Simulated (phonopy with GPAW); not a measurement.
# Vibrational modes of Si

Si, cubic, space group Fd3̄m (No. 227), with a = 5.406 Å. The arrows show how the atoms move in one of the vibrations at the zone centre; half a period later all arrows turn round. Modes computed with LDA in GPAW and phonopy by finite displacements in a 2 × 2 × 2 supercell (6 × 6 × 6 k-points for the unit cell).

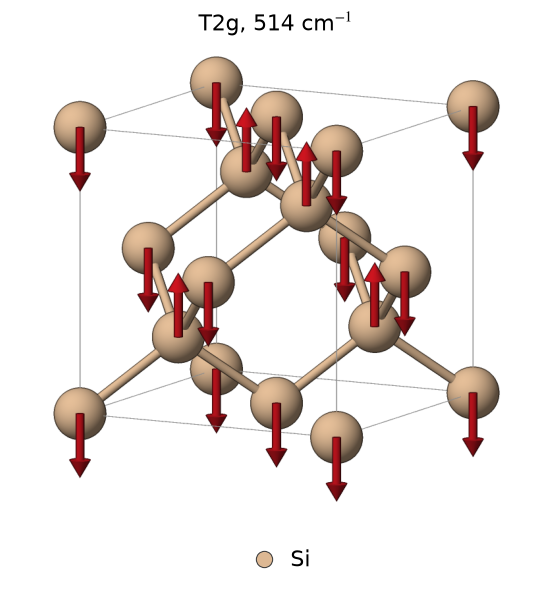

The T2g mode at 514 cm⁻¹ is threefold, so the motion can also point elsewhere.

The crystal structure behind this run, an ordinary form of Si, was measured under non-ambient conditions.

Cost of the run (GPAW, forces on displaced supercells, LDA, Si, 2 atoms in the unit cell, k-mesh 6×6×6, supercell 2×2×2): 2.1 min of wall time on 4 MPI ranks of Intel Xeon Platinum 8259CL at 2.50GHz (Skylake/Cascade Lake), shared host.
